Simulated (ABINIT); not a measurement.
# How the form of the self-energy moves the gap of MgO (P6_3mc), part 3 of 3

Aim: compare treatments of exchange, screening and correlation for the gap of MgO (P6_3mc).

ABINIT 10.8.3; PBEsol and many-body steps on it, plane waves. Known limits of the many-body steps: not at the basis limit; coarse k mesh.

So far. Step 10 (One-shot Hartree-Fock): Against G0W0 in ABINIT (3×3×2 mesh, 81 bands, screening to 152.4 eV, Godby-Needs plasmon pole), the gap moves by +7.766 eV. Step 12 (G0W0, contour deformation): Against G0W0 in ABINIT (3×3×2 mesh, 81 bands, screening to 152.4 eV, Godby-Needs plasmon pole), the gap moves by −0.057 eV.

### 13. Screening, 3×3×2 mesh, 81 bands, screening to 152.4 eV

This step: RPA screening on PBEsol, plane waves, norm-conserving pseudopotentials.

The input, run.abi:

```
acell 3*1.0 Angstrom
rprim 
  3.307786986490 0.000000000027 0.000000000000
  -1.653893493269 2.864627560595 0.000000000000
  0.000000000000 0.000000000000 4.982881670000
ntypat 2
znucl 12 8
natom 4
typat 1 1 2 2
xred 
  0.333333333333 0.666666666667 0.002159740000
  0.666666666667 0.333333333333 0.502159740000
  0.333333333333 0.666666666667 0.402440260000
  0.666666666667 0.333333333333 0.902440260000
pp_dirpath "pseudos"
pseudos "Mg.upf, O.upf"
ecut 38
ngkpt 3 3 2
nshiftk 1
shiftk 0 0 0
kptopt 1
chksymbreak 0
istwfk *1
occopt 1
irdwfk 1
optdriver 3
nband 81
ecuteps 5.6
inclvkb 2
awtr 1
symchi 1
gwcalctyp 1
nfreqre 0
nfreqim 16
indata_prefix "in"
outdata_prefix "out"
tmpdata_prefix "tmp"
```

Started as:

```bash
OMP_NUM_THREADS=1 mpirun -n 4 abinit run.abi > log
```

Numbers of over 12 decimals in the logs are rounded to 6 here.

Output:

```text
.Version 10.8.3 of ABINIT. v10.8.2 released Aug 2026.

 Symmetries : space group P6_3 m c (#186); Bravais hP (primitive hexag.)
[... echo of the input left out ...]
== DATASET  1 ==================================================================
-   mpi_nproc: 4, omp_nthreads: 1 (-1 if OMP is not activated)

--- !DatasetInfo
iteration_state: {dtset: 1, }
dimensions: {natom: 4, nkpt: 6, mband: 81, nsppol: 1, nspinor: 1, nspden: 1, mpw: 3588, }
cutoff_energies: {ecut:  38.0, pawecutdg:  -1.0, }
[...]
No. of calculated frequencies >  15, stop printing
 For q-point:  0.000010 0.000020 0.000030
  dielectric constant =   3.1508
  dielectric constant without local fields =   3.3959

  Average fulfillment of the sum rule on Im[epsilon] for q-point    1 :     45.98  [%]
[... wings left out ...]
  q-point number  2        q = ( 0.333333, 0.000000, 0.000000) [r.l.u.]
--------------------------------------------------------------------------------
[... chi0 elements left out ...]
  [... further frequencies ...]

 No. of calculated frequencies >  15, stop printing
  Average fulfillment of the sum rule on Im[epsilon] for q-point    2 :     51.57  [%]

 [... 4 further q-points ...]
```

Elapsed: 17 s, on 4 MPI ranks of Arm Neoverse V2, shared host; peak memory 0.62 GiB; 69 s of CPU time.

Numbers from this step:

* ε∞ with local fields, on this mesh, along the program's q direction: 3.151
* the same without local fields: 3.396
* plasma frequency: 30.57 eV
* plane waves in the screening matrix: 197

### 14. G0W0, analytic continuation

This step: G0W0 on PBEsol, plane waves, norm-conserving pseudopotentials.

run.abi: that of step 13 with these lines changed.

```diff
@@ -25,11 +25,16 @@
 irdwfk 1
-optdriver 3
+optdriver 4
 nband 81
+gwcalctyp 1
+ecutsigx 38
+symsigma 1
+nkptgw 1
+kptgw 
+  0.0000000000 0.0000000000 0.0000000000
+bdgw 
+  14 18
 ecuteps 5.6
-inclvkb 2
-awtr 1
-symchi 1
-gwcalctyp 1
-nfreqre 0
-nfreqim 16
+irdscr 1
+nomegasi 12
+omegasimax 25 eV
 indata_prefix "in"
```

Output:

```text
.Version 10.8.3 of ABINIT. v10.8.2 released Aug 2026.

 Symmetries : space group P6_3 m c (#186); Bravais hP (primitive hexag.)
[... echo of the input left out ...]
== DATASET  1 ==================================================================
-   mpi_nproc: 4, omp_nthreads: 1 (-1 if OMP is not activated)

--- !DatasetInfo
iteration_state: {dtset: 1, }
dimensions: {natom: 4, nkpt: 6, mband: 81, nsppol: 1, nspinor: 1, nspden: 1, mpw: 3588, }
cutoff_energies: {ecut:  38.0, pawecutdg:  -1.0, }
[...]
15  -2.127 -19.089 -24.713   4.325   0.752  -0.329 -20.047  -0.958  -3.085
[...]
18   6.736 -10.754  -5.463  -3.524   0.857  -0.167  -9.248   1.506   8.242
       18   0.000   0.000   0.000  -0.051  -0.012  -0.017  -0.068  -0.068  -0.068

== END DATASET(S) ==============================================================
================================================================================

 -outvars: echo values of variables after computation  --------
           etotal      0.0000000000E+00
            nband          81
             nkpt           6
          spgroup         186
 [... the other variables as echoed above ...]

 Calculation completed.
```

Elapsed: 2.9 s, on 4 MPI ranks; peak memory 0.2 GiB.

This step gave:

| Item | Value |
| --- | --- |
| G0W0 gap on the points computed | 5.316 eV |
| starting gap on the mesh | 3.365 eV |
| k of the valence top | 0, 0, 0 |
| k of the conduction bottom | 0, 0, 0 |
| least direct G0W0 gap on the computed points | 5.316 eV |

Against G0W0 in ABINIT (3×3×2 mesh, 81 bands, screening to 152.4 eV, Godby-Needs plasmon pole), the gap moves by −0.027 eV.

### 15. Side by side

Times are wall times on 4 MPI ranks of Arm Neoverse V2, shared host, good to a factor of about two. A run's time includes the screening step that it read.

```
                                     run   mesh  bands  screening cutoff (eV)  DFT gap (eV)  gap on the mesh (eV)  direct (eV)  ε∞ used   time
          G0W0, Godby-Needs plasmon pole  3×3×2     81                  152.4         3.365                 5.343        5.343     3.15   12 s
      G0W0, Hybertsen-Louie plasmon pole  3×3×2     81                  152.4         3.365                 5.721        5.721     3.15   12 s
G0W0, von der Linden-Horsch plasmon pole  3×3×2     81                  152.4         3.365                 5.418        5.418     3.15   11 s
          G0W0, Engel-Farid plasmon pole  3×3×2     81                  152.4         3.365                 5.377        5.377     3.15   11 s
                            one-shot SEX  3×3×2     81                  152.4         3.365                 3.001        3.001     3.15   11 s
                         one-shot COHSEX  3×3×2     81                  152.4         3.365                 7.065        7.065     3.15   11 s
                   one-shot Hartree-Fock  3×3×2      -                      -         3.365                13.109       13.109        -  1.8 s
               G0W0, contour deformation  3×3×2     81                  152.4         3.365                 5.286        5.286     3.18   14 s
             G0W0, analytic continuation  3×3×2     81                  152.4         3.365                 5.316        5.316     3.15   20 s
```

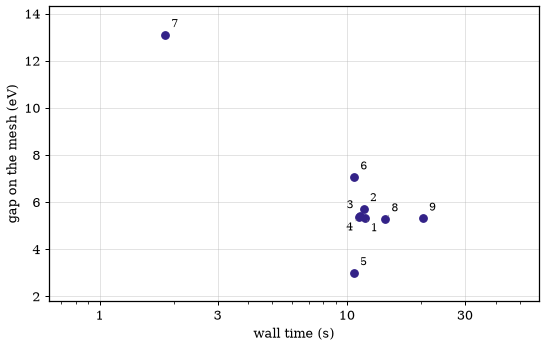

Result against wall time. Points are numbered: 1 G0W0, Godby-Needs plasmon ; 2 G0W0, Hybertsen-Louie plas; 3 G0W0, von der Linden-Horsc; 4 G0W0, Engel-Farid plasmon ; 5 one-shot SEX; 6 one-shot COHSEX; 7 one-shot Hartree-Fock; 8 G0W0, contour deformation; 9 G0W0, analytic continuatio.

### 16. Results

| Property | Result |
| --- | --- |
| G0W0, Godby-Needs plasmon pole | 5.343 eV |
| G0W0, Hybertsen-Louie plasmon pole | 5.721 eV |
| G0W0, von der Linden-Horsch plasmon pole | 5.418 eV |
| G0W0, Engel-Farid plasmon pole | 5.377 eV |
| one-shot SEX | 3.001 eV |
| one-shot COHSEX | 7.065 eV |
| one-shot Hartree-Fock | 13.109 eV |
| G0W0, contour deformation | 5.286 eV |
| G0W0, analytic continuation | 5.316 eV |
| known limits | not at the basis limit; coarse k mesh |

What this shows: G0W0, Hybertsen-Louie plasmon pole: +0.378 eV against G0W0, Godby-Needs plasmon pole. G0W0, von der Linden-Horsch plasmon pole: +0.075 eV against G0W0, Godby-Needs plasmon pole. G0W0, Engel-Farid plasmon pole: +0.034 eV against G0W0, Godby-Needs plasmon pole. One-shot SEX: −2.342 eV against G0W0, Godby-Needs plasmon pole. One-shot COHSEX: +1.722 eV against G0W0, Godby-Needs plasmon pole. One-shot Hartree-Fock: +7.766 eV against G0W0, Godby-Needs plasmon pole. G0W0, contour deformation: −0.057 eV against G0W0, Godby-Needs plasmon pole. G0W0, analytic continuation: −0.027 eV against G0W0, Godby-Needs plasmon pole. Bare exchange alone opens the gap to 13.11 eV; against G0W0, correlation takes back 7.77 eV. Static COHSEX lies above G0W0: it lacks the factor Z and overstates the Coulomb hole of the filled states. Bands and cutoff are finite, so the gap is not at the basis limit. The miss can reach some tenths of an eV and take either sign; the mesh is an error of its own. In the G0W0 runs levels were corrected at 1 k point alone, so a gap called «on the mesh» is the least over those, and an edge elsewhere would be missed. The 3×3×2 mesh is coarse for this cell, which bears on the long-range parts of exchange and screening.

[Paths, hosts, dates, memory and timing lines, banners, echoed tables and standing remarks are left out of the program output.]

[Logs are printed without paths, hosts, clocks, repeated set-up lines and the standing remarks that a program may print on its own settings, such as how far it seeks lower states.]

[Runs of the session that timed out or met a known fault of the program may be left out.]

[Hosts, paths, dates, database ids (printed as entryN), source tags and the programs' standing remarks are cut or masked in the printed files.]

[G0W0 gaps are taken among the corrected bands and points alone; a level outside them can change the order at an edge.]

[Where the unnamed code stands beside ABINIT at settings called matched, ABINIT's density can come from a denser mesh and the files from another edition; pairs whose starting gaps differed by over 0.03 eV were left out, so agreement reads better than it is.]
